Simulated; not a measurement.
# CdRh₂O₄: crystal structure

CdRh₂O₄, cubic, space group Fd3̄m (No. 227), with a = 8.880 Å. The picture shows the structure after relaxing cell and atoms with PBE.

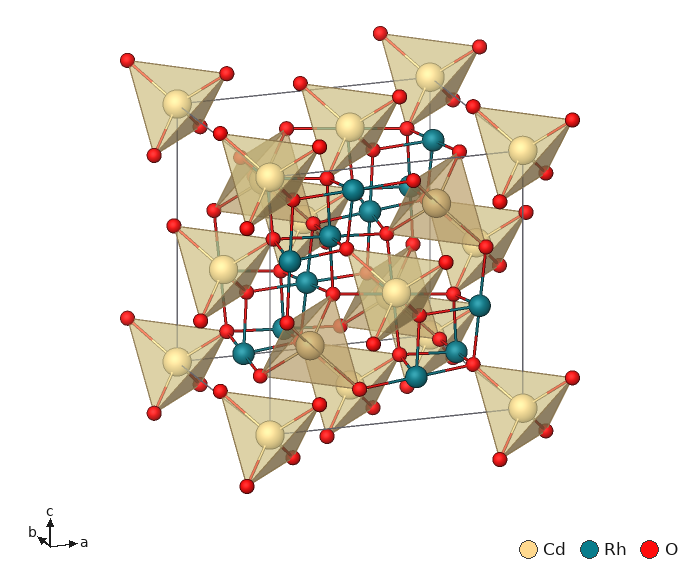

The Cd atoms sit inside the shaded polyhedra. Thin lines mark the conventional cell. Atoms beyond the cell are drawn where they complete the neighbours of those inside.

Each Cd has four O neighbours, 2.21 Å away, at the corners of a regular tetrahedron. Around each Rh lie six O, at the corners of a distorted octahedron, 2.07 Å away. No two CdO₄ tetrahedra have an atom in common. The RhO₆ octahedra share edges with one another. Each O is bound to one Cd and three Rh. Taken together, the bonds run through the whole crystal in three dimensions.

The conventional cell holds 8 formula units in 700.3 Å³, which makes a density of 7.25 g/cm³. Whether CdRh₂O₄ takes this structure at room conditions isn't tested here.

Run time: 8.1 s on 4 threads of Intel Xeon Platinum 8488C (Sapphire Rapids), shared host (cell relaxation, PBE, CdRh2O4, 14 atoms, k-mesh 5×5×5, cutoff 420 eV).
